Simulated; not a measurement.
# Which axis? Three views of LaCl₃

LaCl₃ in the hexagonal space group P6₃/m; a = 7.443 Å and c = 4.312 Å. The picture shows the structure after relaxing cell and atoms with PBEsol.

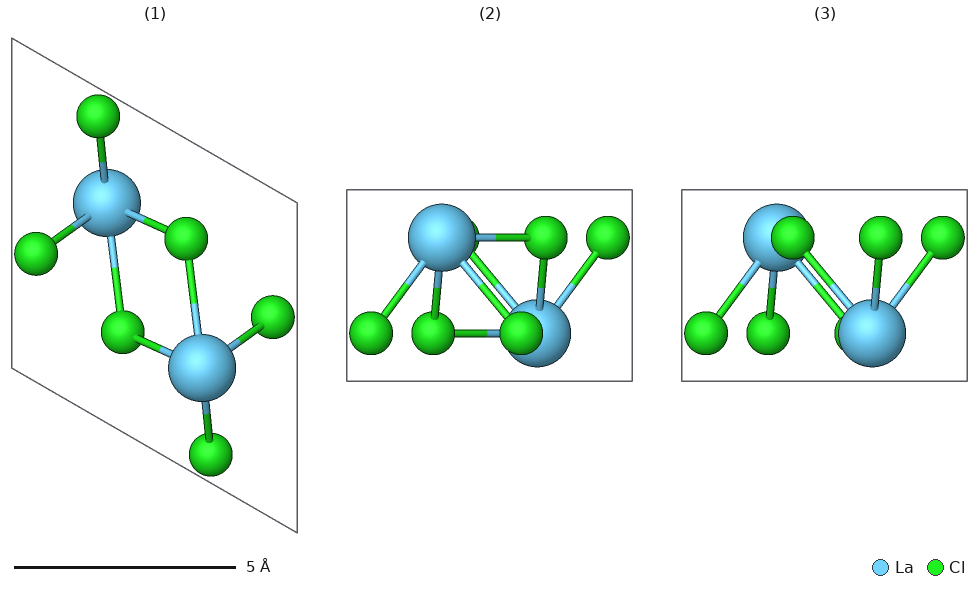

## Exercises

1. Which panel looks down c?

## Answers

1. Panel (1). Down c the outline of a hexagonal cell is a rhombus with angles of 60° and 120°, 7.44 Å on a side. The other two show rectangles of 6.45 by 4.31 Å, since a and b make an angle of 120° and so one of them is seen foreshortened.

The structure is taken as given: this run doesn't tell whether it is the form that the compound takes at room conditions.

Measured cost: 8.1 s on 4 threads of Intel Xeon 6975P-C (Granite Rapids), shared host (cell relaxation, PBEsol, LaCl3, 8 atoms, k-mesh 4×4×6, cutoff 420 eV).
